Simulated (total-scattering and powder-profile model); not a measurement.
# When intensities mislead: texture in AlGaCl₄

AlGaCl₄ (space group P2₁/c, No. 14), a = 7.221 Å, b = 9.945 Å, c = 11.574 Å and β = 125.9° (computed by DFT). The lines were simulated for X-rays of 0.4138 Å, once for crystallites that point in all directions alike and once for a sample with a preferred orientation. Lines that stand closer than their width are drawn as one, and each pattern is scaled to its own strongest.

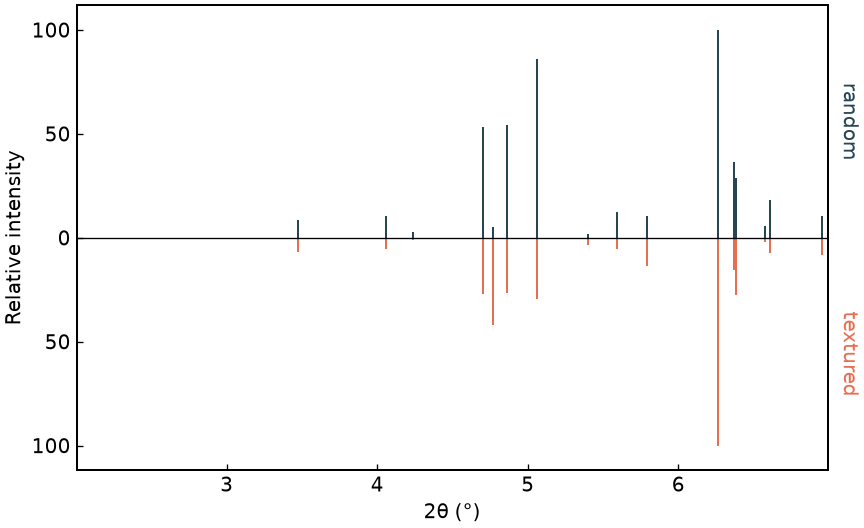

The clearest sign is the peak at 5.1°, (002): 86 % of the strongest in the random powder, 30 % in the textured one. The texture follows the March–Dollase function with parameter 0.5, under 1: crystallites lie mostly with (010) planes parallel to the sample's surface, as plates do, and reflections of planes near to them gain. All lines stay in place. Only the intensities mislead, for instance when they are used to find atomic positions or phase fractions. The run says nothing on whether this crystal structure is the stable one.
